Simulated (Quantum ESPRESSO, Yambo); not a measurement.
# A GW chain in Yambo: TlCl (Pm-3m), part 2 of 2

Wanted: ground state, empty states, screening and self-energy for TlCl (Pm-3m).

Quantum ESPRESSO 7.5 and Yambo 5.3.0; PBE and many-body steps on it, plane waves. Known limits of the many-body steps: not at the basis limit; exchange with frozen shells missing; no spin-orbit coupling; coarse k mesh.

So far. Step 3 (Bands along the symmetry lines): The gap is 2.083 eV, as in the run before at this level. Step 4 (Empty states on the mesh, 4×4×4 mesh, 137 bands): On this mesh the gap is 2.083 eV.

The database entry behind the starting cell differs from later determinations by our own check (0.1 to 0.3 % short, probably kX units), so it need not match the best structure at ambient conditions.

### 5. Conversion and set-up

This step: Yambo 5.3.0; conversion and set-up on PBE, plane waves, norm-conserving pseudopotentials.

The states are converted to the many-body program's format and the q mesh is built.

The run is started by

```console
$ (cd o/x.save; p2y > p2y.log; mv SAVE ../..); yambo > setup.log
```

The program printed:

```text
 Yambo, version 5.3.0

 [02] CORE Variables Setup
 =========================

  [02.01] Unit cells
  ==================

  Cell kind             :  CUB
  Atoms in the cell     :  Tl  Cl
  number of Tl atoms    :  1
  number of Cl atoms    :  1

  List of atomic masses
  Mass of Tl    :  204.3800
  Mass of Cl    :  35.45000

  List of atomic coordinates    : [cc]
  Tl1       :  0.000000  0.000000  0.000000  order 1
  Cl1       :  3.622605  3.622605  3.622605  order 2

  Alat factors          :  7.245210  7.245210  7.245210 [a.u.]
  Direct lattice volume :  380.3233 [a.u.]
  Direct lattice vectors:  A[ 1 ]  A[ 2 ]  A[ 3 ]
   A[ 1 ]:  1.000000  0.000000  0.000000  [iru]
   7.245210  0.000000  0.000000  [cc]
   A[ 2 ]:  0.000000  1.000000  0.000000  [iru]
   0.000000  7.245210  0.000000  [cc]
   A[ 3 ]:  0.000000  0.000000  1.000000  [iru]
   0.000000  0.000000  7.245210  [cc]

  Recip. lattice volume :  0.652209 [a.u.]
  Recip. lattice vectors:  B[ 1 ]  B[ 2 ]  B[ 3 ]
   B[ 1 ]:  1.000000  0.000000  0.000000  [iku]
   0.867219  0.000000  0.000000  [cc]
   B[ 2 ]:  0.000000  1.000000  0.000000  [iku]
   0.000000  0.867219  0.000000  [cc]
   B[ 3 ]:  0.000000  0.000000  1.000000  [iku]
   0.000000  0.000000  0.867219  [cc]

  [02.02] Symmetries
  ==================

  Inversion symmetry    : yes
  Spatial inversion     : yes
  Inversion index       :  25
  K-space Time-reversal : no
  Magnetic symmetries   : no
  Group table correct   : yes
  Symmetries units      :  [cc]

   [S  1]:  1.000000  0.000000  0.000000  0.000000  1.000000  0.000000  0.000000  0.000000  1.000000
   [S  2]: -1.000000  0.000000  0.000000  0.000000 -1.000000  0.000000  0.000000  0.000000  1.000000
   [S  3]: -1.000000  0.000000  0.000000  0.000000  1.000000  0.000000  0.000000  0.000000 -1.000000
[...]
[... 36 further rows ...]
   [S 47]:  0.000000  1.000000  0.000000  0.000000  0.000000 -1.000000  1.000000  0.000000  0.000000
   [S 48]:  0.000000 -1.000000  0.000000  0.000000  0.000000  1.000000  1.000000  0.000000  0.000000

  [02.03] Reciprocal space
  ========================

  nG shells         :  241
  nG charge         :  20341
  nG WFs            :   3389
  nC WFs            :  2560
  G-vecs. in first 24 shells:  [ Number ]
     1    7   19   27   33   57   81   93  123
    147   171   179   203   251   257   305   341   365
    389   437   461   485   515   587
  ...
  Shell energy in first 24 shells:  [ mHa ]
    0.00000      376.035      752.069      1128.10      1504.14      1880.17      2256.21      3008.28      3384.31
    3760.35      4136.38      4512.42      4888.45      5264.48      6016.55      6392.59      6768.62      7144.66
    7520.69      7896.73      8272.76      9024.83      9400.86      9776.90
  ...

  [02.04] K-grid lattice
  ======================

  Compatible Grid is   : 3D
  Base K vectors       :  K_min[ 1 ]  K_min[ 2 ]  K_min[ 3 ]
[...]
BZ  K-points                                      :   64

  K/Q-points units:
  rlu = crystal or reduced units; cc = cartesian coordinates; iku = interal k-units

  K [ 1]         [rlu]:  0.000000  0.000000  0.000000
         WF components:  2517
  K [ 2]         [rlu]:  0.000000  0.000000  0.250000
         WF components:  2545
  K [ 3]         [rlu]:  0.000000  0.000000 -0.500000
         WF components:  2560
[...]
K [ 8]         [rlu]:  0.250000  0.250000 -0.500000
[...]
K [ 9]         [rlu]:  0.250000 -0.500000 -0.500000
         WF components:  2528
  K [10]         [rlu]: -0.500000 -0.500000 -0.500000
         WF components:  2512

  [02.05] Energies & Occupations
  ==============================

  [X] === General ===
  [X] Electronic Temperature                        :  0.000000  0.000000 [eV K]
  [X] Bosonic    Temperature                        :  0.000000  0.000000 [eV K]
  [X] Finite Temperature mode                       : no
  [X] El. density                                   :  0.35487E+24 [cm-3]
  [X] Fermi Level                                   :  5.404908 [eV]

  [X] === Gaps and Widths ===
  [X] Conduction Band Min                           :  2.082771 [eV]
  [X] Valence Band Max                              :  0.000000 [eV]
  [X] Filled Bands                                  :  10
  [X] Empty Bands                                   :   11  137
  [X] Direct Gap                                    :  2.082771 [eV]
  [X] Direct Gap localized at k                     :  3
  [X] Indirect Gap                                  :  2.082771 [eV]
  [X] Indirect Gap between kpts                     :  3  3
  [X] Last valence band width                       :  2.013148 [eV]
  [X] 1st conduction band width                     :  5.720034 [eV]

  E @ K [ 1]:  [eV]
  -13.77840  -9.93106  -9.93106  -9.68559  -9.68559  -9.68559  -4.55890  -1.52270
   -1.52270  -1.52270   7.80280   7.80280   7.81826   7.81826   7.81826  12.51141
   13.91647  13.91647  13.91647  16.76566  16.76566  16.76566  16.84264  16.84264
  occ @ K [ 1]
[...]
E @ K [ 2]:  [eV]
[...]
occ @ K [ 2]
[...]
E @ K [ 3]:  [eV]
[...]
occ @ K [ 3]
[...]
E @ K [ 8]:  [eV]
[...]
occ @ K [ 8]
[...]
E @ K [ 9]:  [eV]
[...]
occ @ K [ 9]
[...]
E @ K [10]:  [eV]
[...]
occ @ K [10]
[...]
2.000000  2.000000  0.000000  0.000000  0.000000  0.000000  0.000000  0.000000
   0.000000  0.000000  0.000000  0.000000  0.000000  0.000000  0.000000  0.000000

 [03] Transferred momenta grid and indexing
 ==========================================

 IBZ Q-points                                      :  10
 BZ  Q-points                                      :   64

 K/Q-points units:
 rlu = crystal or reduced units; cc = cartesian coordinates; iku = interal k-units

 Q [ 1]         [rlu]:  0.000000  0.000000  0.000000
 Q [ 2]         [rlu]:  0.000000  0.000000  0.250000
 Q [ 3]         [rlu]:  0.000000  0.000000 -0.500000
[...]
Q [ 8]         [rlu]:  0.250000  0.250000 -0.500000
 Q [ 9]         [rlu]:  0.250000 -0.500000 -0.500000
 Q [10]         [rlu]: -0.500000 -0.500000 -0.500000

  [03.01] X indexes
  =================

   [03.01.01] Sigma indexes
   ========================

 [06] Game Over & Game summary
```

### 6. Screening and self-energy, 4×4×4 mesh, 137 bands, screening to 129.3 eV

G0W0 replaces the xc potential by the self-energy, built once from these orbitals. Only a window of levels is corrected, while the sums run over the empty bands that the input names.

This step: G0W0 on PBE, plane waves, norm-conserving pseudopotentials.

gw1.in

```
HF_and_locXC
gw0
dyson
ppa
em1d
rim_cut
RandQpts= 1000000
RandGvec= 1 RL
EXXRLvcs= 54 Ry
VXCRLvcs= 216 Ry
Chimod= "HARTREE"
% BndsRnXp
 1 | 137 |
%
NGsBlkXp= 9.5 Ry
% LongDrXp
 1 | 1 | 1 |
%
% GbndRnge
 1 | 137 |
%
DysSolver= "n"
ExtendOut
PPAPntXp= 27.21138 eV
% QPkrange
 1 | 10 | 7 | 16 |
%
```

The run is started by

```console
$ OMP_NUM_THREADS=1 mpirun -n 4 yambo -F gw1.in -J gw1 -C gw1 > gw1.log
```

The program printed:

```text
 Yambo, version 5.3.0

 [02] CORE Variables Setup
 =========================

  [... cell, symmetries and grids as in the set-up ...]

  [02.05] Energies & Occupations
  ==============================

  [X] === General ===
  [X] Electronic Temperature                        :  0.000000  0.000000 [eV K]
  [X] Bosonic    Temperature                        :  0.000000  0.000000 [eV K]
  [X] Finite Temperature mode                       : no
  [X] El. density                                   :  0.35487E+24 [cm-3]
  [X] Fermi Level                                   :  5.404908 [eV]

  [X] === Gaps and Widths ===
  [X] Conduction Band Min                           :  2.082771 [eV]
  [X] Valence Band Max                              :  0.000000 [eV]
  [X] Filled Bands                                  :  10
  [X] Empty Bands                                   :   11  137
  [X] Direct Gap                                    :  2.082771 [eV]
  [X] Direct Gap localized at k                     :  3
  [X] Indirect Gap                                  :  2.082771 [eV]
  [X] Indirect Gap between kpts                     :  3  3
  [X] Last valence band width                       :  2.013148 [eV]
  [X] 1st conduction band width                     :  5.720034 [eV]

 [03] Transferred momenta grid and indexing
 ==========================================

 IBZ Q-points                                      :  10
 BZ  Q-points                                      :   64

 K/Q-points units:
 rlu = crystal or reduced units; cc = cartesian coordinates; iku = interal k-units

 Q [ 1]         [rlu]:  0.000000  0.000000  0.000000
 Q [ 2]         [rlu]:  0.000000  0.000000  0.250000
 Q [ 3]         [rlu]:  0.000000  0.000000 -0.500000
 Q [ 4]         [rlu]:  0.000000  0.250000  0.250000
 Q [ 5]         [rlu]:  0.000000  0.250000 -0.500000
 Q [ 6]         [rlu]:  0.000000 -0.500000 -0.500000
 Q [ 7]         [rlu]:  0.250000  0.250000  0.250000
 Q [ 8]         [rlu]:  0.250000  0.250000 -0.500000
 Q [ 9]         [rlu]:  0.250000 -0.500000 -0.500000
 Q [10]         [rlu]: -0.500000 -0.500000 -0.500000

 [04] Coloumb potential Random Integration (RIM)
 ===============================================

  [04.01] RIM initialization
  ==========================

  * Diagonal components only detected *

  8 x (sBL volume)        :  0.081526 [a.u.]
  sBZ random points       :  1000000
  Points outside the sBZ  :   7992674
  RL volume               :  0.652209 [a.u.]
  Integrated volume       :  0.652807 [a.u.]

  [04.02] RIM integrals
  =====================

  Gamma point sphere radius             :  0.078653 [a.u.]
  Points outside the sphere             :   799758
  [Int_sBZ(q=0) 1/q^2]*(Vol_sBZ)^(-1/3) =:  7.677921
                                 should be <:  7.795600

  Summary of Coulomb integrals for non-metallic bands |Q|[au] RIM/Bare

  Q [1] 0.100000E-4 0.984904 * Q [2] 0.216805 1.050352
  Q [4] 0.306608 1.048056 * Q [7] 0.375517 1.034451
  Q [3] 0.433610 1.019613 * Q [5] 0.484790 1.017752
  Q [8] 0.531061 1.015471 * Q [6] 0.613217 1.012155
  Q [9] 0.650414 1.010963 * Q [10] 0.751034 1.008585

 [05] Dipoles
 ============

  [05.01] Setup: observables and procedures
  =========================================

 [06] Dynamic Dielectric Matrix (PPA)
 ====================================

 [WR./gw1//ndb.pp]---------------------------------------------------------------
  Brillouin Zone Q/K grids (IBZ/BZ)                :   10   64   10   64
  RL vectors                                       :   3407 [WF]
  Coulomb cutoff potential                         : none
  Electronic Temperature                           :  0.000000 [K]
  Bosonic    Temperature                           :  0.000000 [K]
  PPA    diel. fun.  energies                      : Perdew, Burke & Ernzerhof(X)+Perdew, Burke & Ernzerhof(C)
  wavefunctions                                    : Perdew, Burke & Ernzerhof(X)+Perdew, Burke & Ernzerhof(C)
  Global Gauge                                     : length
  X matrix size                                    :  251
  X band range                                     :    1  137
  X e/h energy range                               : -1.000000 -1.000000 [eV]
  X Time ordering                                  : R
  X Hxc Kernel                                     : HARTREE
  X Drude frequency                                :  0.000000  0.000000
  X poles                                          :  100.0000 [o/o]
  RL vectors in the sum                            :   3407
  [r,Vnl] included                                 : yes
  Field direction                                  :  0.577350E-5  0.577350E-5  0.577350E-5
  BZ energy Double Grid                            : no
  BZ energy DbGd points                            : 0
  BZ Q point size factor                           : -1.000000
  X Optical Averaged directions                    : none

 [07] Local Exchange-Correlation + Non-Local Fock
 ================================================

 [VXC] Plane waves :  20341
 [EXS] Plane waves :  2553

 QP @ state[ 1 ] K range:   1  10
 QP @ state[ 1 ] b range:   7  16

 [xc] Functional : Perdew, Burke & Ernzerhof(X)+Perdew, Burke & Ernzerhof(C)
 [xc] LIBXC used to calculate xc functional
  PP Number of Atomic Species                      :  2
  NLCC RL compoments                               :  20341
  PP Number of Atomic Species                      :  2
  NLCC RL compoments                               :  20341

 [xc] E_xc :  -9.564279 [Ha]
      E_xc :  -19.12856 [Ry]

  Local XC kind (lXC) : Perdew, Burke & Ernzerhof(X)+Perdew, Burke & Ernzerhof(C)
  Non-Local XC kind (nlXC) : Hartree-Fock

  Corrections @ K [1] :  [eV]
 <7|nlXC|7> = -15.02473 -0.12513E-16 <7|lXC|7> = -11.55901  0.10611E-19
 <8|nlXC|8> = -18.05608  0.35753E-17 <8|lXC|8> = -13.73021  0.18882E-15
 <9|nlXC|9> = -18.05600  0.78191E-17 <9|lXC|9> = -13.73021  0.37763E-15
 <10|nlXC|10> = -18.05620  0.22588E-16 <10|lXC|10> = -13.73021  0.28323E-15
 <11|nlXC|11> = -3.841609 -0.18567E-17 <11|lXC|11> = -8.588219  0.18885E-15
 <12|nlXC|12> = -3.841609  0.13388E-17 <12|lXC|12> = -8.588219  0.18882E-15
 <13|nlXC|13> = -6.729709 -0.11472E-17 <13|lXC|13> = -10.83085  0.94396E-16
 <14|nlXC|14> = -6.729824 -0.12232E-17 <14|lXC|14> = -10.83085  0.28323E-15
 <15|nlXC|15> = -6.729521 -0.84313E-18 <15|lXC|15> = -10.83085  0.23599E-16
 <16|nlXC|16> = -5.104988 -0.13231E-17 <16|lXC|16> = -10.59289 -0.25996E-19

  Corrections @ K [2] :  [eV]
[...]
Corrections @ K [3] :  [eV]
[...]
Corrections @ K [4] :  [eV]
[...]
Corrections @ K [5] :  [eV]
[...]
[... 4 further k-points ...]
  Corrections @ K [10] :  [eV]
[...]
<12|nlXC|12> = -5.780208 -0.48905E-17 <12|lXC|12> = -8.642464  0.75232E-16
 <13|nlXC|13> = -5.780067  0.23809E-17 <13|lXC|13> = -8.642464  0.29614E-17
 <14|nlXC|14> = -4.242615 -0.74856E-18 <14|lXC|14> = -10.09617  0.13036E-20
 <15|nlXC|15> = -4.242499 -0.92582E-18 <15|lXC|15> = -10.09617  0.87183E-17
 <16|nlXC|16> = -4.242621  0.21784E-19 <16|lXC|16> = -10.09617  0.94421E-16

  [07.01] Hartree-Fock occupations report
  =======================================

  [Hartree-Fock] === General ===
  [Hartree-Fock] Electronic Temperature             :  0.000000  0.000000 [eV K]
  [Hartree-Fock] Bosonic    Temperature             :  0.000000  0.000000 [eV K]
  [Hartree-Fock] Finite Temperature mode            : no
  [Hartree-Fock] El. density                        :  0.35487E+24 [cm-3]
  [Hartree-Fock] Fermi Level                        :  5.404908 [eV]

  [Hartree-Fock] === Gaps and Widths ===
  [Hartree-Fock] Conduction Band Min                :  4.901435 [eV]
  [Hartree-Fock] Valence Band Max                   : -2.789332 [eV]
  [Hartree-Fock] Filled Bands                       :  10
  [Hartree-Fock] Empty Bands                        :   11  137
  [Hartree-Fock] Direct Gap                         :  7.690767 [eV]
  [Hartree-Fock] Direct Gap localized at k          :  3
  [Hartree-Fock] Indirect Gap                       :  7.690767 [eV]
  [Hartree-Fock] Indirect Gap between kpts          :  3  3
  [Hartree-Fock] Last valence band width            :  3.498752 [eV]
  [Hartree-Fock] 1st conduction band width          :  7.647979 [eV]

 [08] Dyson equation: Newton solver
 ==================================

  [08.01] G0W0 (W PPA)
  ====================

  [  GW  ] Bands range     :    1  137
  [GW/PPA] G damping       :  0.100000 [eV]

  QP @ state[ 1 ] K range:   1  10
  QP @ state[ 1 ] b range:   7  16

   Sc/G bands                                       :    1  137
   Sc/G damping                                     :  0.100000 ev
   Sc bands terminator                              : no
   Sx RL components                                 :  2553

   QP @ state[ 1 ] K range                          :   1  10
   QP @ state[ 1 ] b range                          :   7  16
   GF energies kind                                 : Perdew, Burke & Ernzerhof(X)+Perdew, Burke & Ernzerhof(C)
   GF WF`s kind                                     : Perdew, Burke & Ernzerhof(X)+Perdew, Burke & Ernzerhof(C)
   Xs energies kind                                 : Perdew, Burke & Ernzerhof(X)+Perdew, Burke & Ernzerhof(C)
   Xs WF`s kind                                     : Perdew, Burke & Ernzerhof(X)+Perdew, Burke & Ernzerhof(C)

 [11] Game Over & Game summary
```

Numbers from this step:

```
G0W0 gap on the mesh                         : 3.277 eV
starting gap on the mesh                     : 2.083 eV
k of the valence top                         : 0, 0, -0.5
k of the conduction bottom                   : 0, 0, -0.5
least direct G0W0 gap on the computed points : 3.277 eV
Z at the valence top                         : 0.8001
Z at the conduction bottom                   : 0.8352
```

The gap on the mesh goes from 2.08 eV to 3.28 eV, a correction of +1.19 eV.

Limits: finite bands, cutoff and mesh; exchange with frozen shells missing; no spin-orbit coupling; coarse k mesh. v1 is the top filled band, c1 the lowest empty one. The levels before and after the correction (eV, zero at the valence-band top of each column):

```
           conduction bottom  valence top
Kohn-Sham               2.08         0.00
     G0W0               3.28         0.00
```

```
                      level  energy (eV)
Kohn-Sham     (0 0 -0.5) v4       -5.445
Kohn-Sham  (0 0 -0.5) v3-v2       -1.092
Kohn-Sham     (0 0 -0.5) v1        0.000
Kohn-Sham     (0 0 -0.5) c1        2.083
Kohn-Sham  (0 0 -0.5) c2-c3        6.561
Kohn-Sham     (0 0 -0.5) c4        8.763
     G0W0     (0 0 -0.5) v4       -5.924
     G0W0  (0 0 -0.5) v3-v2       -1.032
     G0W0     (0 0 -0.5) v1        0.000
     G0W0     (0 0 -0.5) c1        3.277
     G0W0  (0 0 -0.5) c2-c3        8.031
     G0W0     (0 0 -0.5) c4       10.289
```

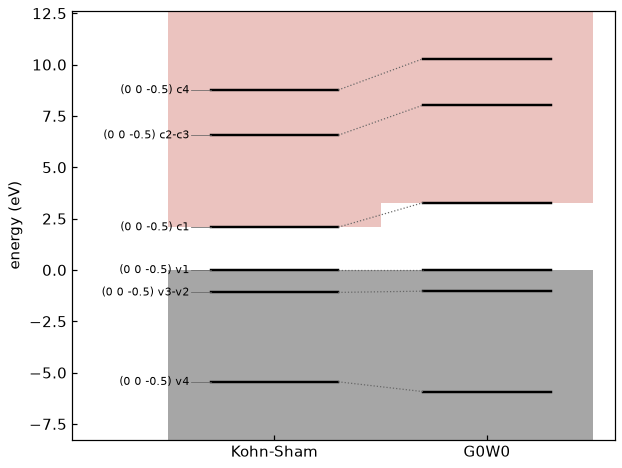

Levels before and after the correction. Shaded: valence and conduction bands.

### 7. Where the time went

Times are wall times on the hardware named with each run. The host was busy with other work, so they are no guide to cost.

```
                          step   time  memory (GiB)
                  ground state    4 s          0.22
bands along the symmetry lines  3.3 s           0.2
      empty states on the mesh   10 s           0.3
```

### 8. Summary of results

| Quantity | Value |
| --- | --- |
| PBE gap | 2.08 eV, direct |
| G0W0 gap on the mesh | 3.28 eV |
| GW settings | 4×4×4 mesh, 137 bands, screening to 129.3 eV, Godby-Needs plasmon pole |
| known limits | not at the basis limit; exchange with frozen shells missing; no spin-orbit coupling; coarse k mesh |

G0W0 moves the gap on the mesh from 2.08 eV to 3.28 eV (+1.19 eV), with Z of 0.80 and 0.84 at the edges. The dearest step here is «screening and self-energy». Bands and cutoff are finite, so the gap is not at the basis limit. The miss can reach some tenths of an eV and take either sign; the mesh is an error of its own. The 4×4×4 mesh is coarse for this cell, which bears on the long-range parts of exchange and screening. Where an edge is built on 6p states of lead, bismuth or thallium, scalar-relativistic gaps usually stand too wide, by a few tenths to over one eV. The norm-conserving file of at least one element keeps a d shell over frozen s and p shells of the same row. Exchange with those shells is missing from the self-energy, an error of 0.3 to 0.9 eV in cases checked, whose sign depends on which edge lies on those atoms. The many-body steps are scalar-relativistic: spin-orbit coupling is not in them.

[Paths, hosts, dates, memory and timing lines, banners, echoed tables and standing remarks are left out of the program output.]

[Logs are printed without paths, hosts, clocks, repeated set-up lines and the standing remarks that a program may print on its own settings, such as how far it seeks lower states.]

[Runs of the session that timed out or met a known fault of the program may be left out.]

[Hosts, paths, dates, database ids (printed as entryN), source tags and the programs' standing remarks are cut or masked in the printed files.]
